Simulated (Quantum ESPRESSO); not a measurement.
# BaZrO₃: projected density of states

BaZrO₃ in the cubic space group Pm3̄m, a = 4.191 Å. Calculated in Quantum ESPRESSO with the PBE functional and spin–orbit coupling (a plane-wave cutoff of 1143 eV and 6 × 6 × 6 k-points). The curves are smoothed (Gaussian, σ = 0.25 eV). Zero is the top of the valence band. Much of the empty weight without a curve is what the projection leaves unassigned; part of that should be Ba 5d, which it lacks.

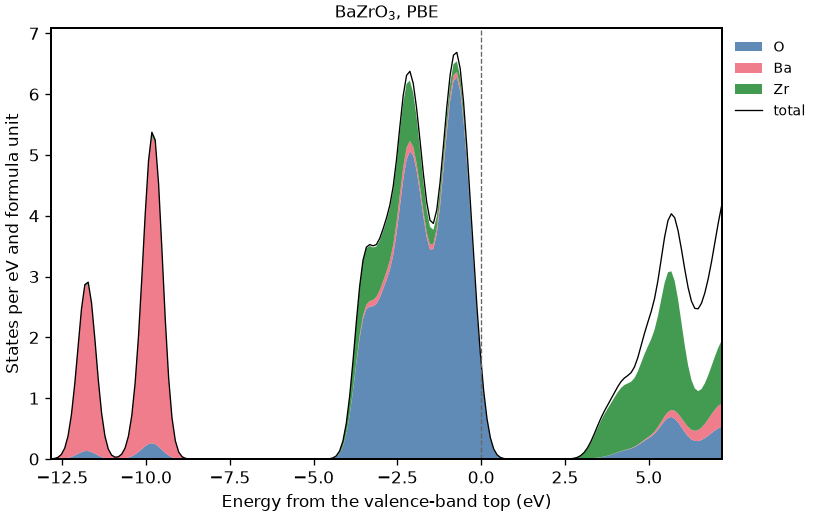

The uppermost 1 eV of the filled states is almost purely O 2p (95 %). A gap of 3.2 eV follows; the lowest empty states (up to 1.5 eV above the edge) are mostly Zr 4d (83 %). Three groups of filled states stand apart in the plot, at least 1.1 eV from each other: 18 electrons per formula unit between −3.8 and 0.0 eV (O 2p leads), 4 electrons per formula unit between −10.4 and −9.5 eV (Ba 5p leads) and 2 electrons per formula unit between −12.2 and −11.5 eV (Ba 5p leads). The tallest filled peak in the plot stands near −0.7 eV and is nearly all O 2p (93 %).

PBE as a rule gives too small a gap.

Wall times in the study that this comes from, which may hold more runs than are used here (PBE, spin-orbit, BaZrO3, 5 atoms, k-mesh 6×6×6, cutoff 1142.9 eV), all on 4 MPI ranks of Intel Xeon at 2.80GHz (Skylake/Cascade Lake), shared host:

| program | run | wall time |
| --- | --- | --- |
| Quantum ESPRESSO's pw.x | SCF | 71 s |
| Quantum ESPRESSO's projwfc.x | projections | 4.2 s |

Each time is that of one step. Some steps read the files of earlier runs, which need not all be listed here.

[This study's Quantum ESPRESSO runs used version 7.5.]
